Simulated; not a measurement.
**Single-point calculation of Mo3Si (charge +1)**

System: Mo3Si, charge +1, multiplicity 2.
Method: UKS PBE-D4/def2-TZVP.

The geometry comes from this level: PBE0-D4/def2-SVP.

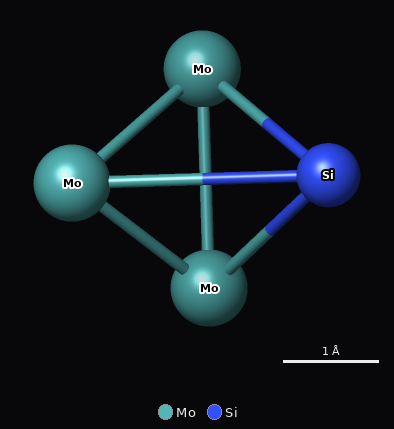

*The structure as given in the input (ball-and-stick view, seen at a tilt). Sticks mark near contacts.*

Bond lengths as drawn: Mo–Mo 2.22 to 2.31 Å and Mo–Si 2.45 to 2.74 Å.

**Input file**
```yaml
crystal:
  periodic: [false, false, false]
  atoms:
    - {symbol: Mo, position_ang: [-0.990434, -0.920182, 0.262676]}
    - {symbol: Mo, position_ang: [1.189346, -0.856000, -0.168726]}
    - {symbol: Mo, position_ang: [0.344605, 0.772247, 1.087013]}
    - {symbol: Si, position_ang: [-0.543518, 1.003935, -1.180961]}
basis:
  gaussian: {orbitals: def2-TZVP, initial_orbitals: start.molden}
total_charge: 1
magnetization: {spin_polarized: true, initial_magnetization: 1}
hamiltonian: {xc: pbe, dispersion: d4}
scf: {omitted_lower_state_checks: [starts]}
output: {orbitals: {seedname: orbitals}}
```

Machine: 4 threads of Intel Xeon, 31 GiB of memory available, shared host.

Command:
```bash
dft run in.yaml --threads 4 --pin off --events-out ev --progress --plain --max-ram 3916MiB
```

**The program's output**
```
Functional definition: PBE
  name "PBE"
  cite "Perdew, Burke & Ernzerhof, Phys. Rev. Lett. 77, 3865 (1996) doi:10.1103/PhysRevLett.77.3865"
  parent pbe
  parameter kappa = 0.804
  parameter beta = 0.06672455060314922
  exchange = pbe_x(kappa = kappa, mu = beta*pi^2/3)
  correlation = pbe_c(beta = beta)
these checks for a lower state are left out or cut short: starts
1176 factors; their error is unknown
mean field evaluation 1: about -13436.8903 eV, gradient 5.8e0 eV
mean field evaluation 2: about -13437.0466 eV, gradient 3.0e-1 eV
mean field evaluation 4: about -13437.0374 eV, gradient 8.8e-2 eV
mean field evaluation 8: about -13437.0375 eV, gradient 1.3e-5 eV
mean field -13437.03747549 eV, -493.8020192732 hartree, gradient 1.3e-5 eV, S^2 0.761086; 0 other end points of the search recorded, 0 dependent functions left out
reference -13437.03751829 eV, -493.8020208459 hartree; 28, 27 occupied and 129, 130 virtual orbitals, 1176 factors
Total energy: -13437.31169587 eV, -493.8120966862 hartree
Checks for a lower state left out: starts
```

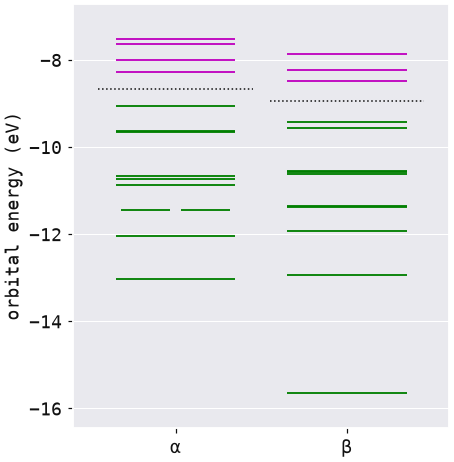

*Orbital energies near the frontier for α and β spins; the dotted line parts filled from empty levels, and levels within 0.02 eV of each other stand side by side.*

α: highest filled −9.06 eV, lowest empty −8.27 eV, 0.79 eV apart; β: highest filled −9.43 eV, lowest empty −8.47 eV, 0.96 eV apart.

**Key numbers**

| quantity | value |
| --- | --- |
| outcome | converged |
| total energy | −13437.3117 eV |
| mean-field energy | −13437.0375 eV |
| dispersion energy | −0.2742 eV |
| ⟨S²⟩ | 0.761 |
| SCF solution under orbital rotations | stable |
| HOMO (either spin) | −9.06 eV |
| LUMO (either spin) | −8.47 eV |
| wall time | 2.2 s (CPU time 8 s) |
| peak memory | 0.34 GiB |
